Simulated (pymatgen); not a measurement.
# X-ray and neutron powder patterns of Cu₂S

Cu₂S (space group I4₁/amd, No. 141); a = 7.006 Å and c = 3.806 Å (computed by DFT). The two patterns below are simulations from the same structure, for Cu Kα radiation (1.5418 Å) and neutrons of 1.225 Å (without magnetic scattering). The axis d doesn’t depend on the wavelength, so lines of the same planes stand at the same place.

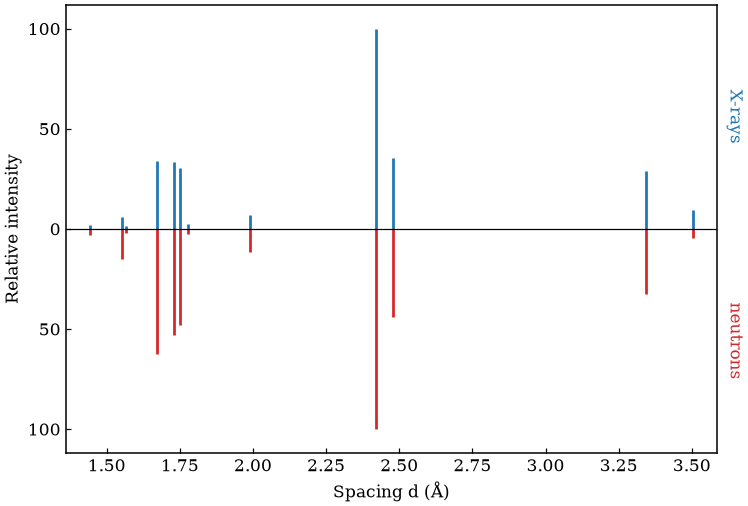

(211), at d = 2.419 Å, is the strongest line with both in the range shown. (202) goes from 34 % with X-rays to 62 % with neutrons. X-rays scatter from electrons, so Cu with 29 of them outweighs S with 16, and the atoms' scattering falls off towards small d. Neutrons scatter from nuclei, without such a fall-off, and with scattering lengths that have nothing to do with the number of electrons: 7.7 fm for Cu and 2.8 fm for S. Both patterns are scaled to their strongest line in the range shown; lines under about 0.5 % are missing. The structure is taken as given: this run doesn't tell whether it is the form that the compound takes at room conditions.

Measured cost of the runs behind these results (pymatgen, Cu2S), all on 1 thread of Arm Neoverse V2, shared host:

| run | wall time |
| --- | --- |
| X-ray powder pattern | 1.2 s |
| neutron powder pattern | 1.2 s |
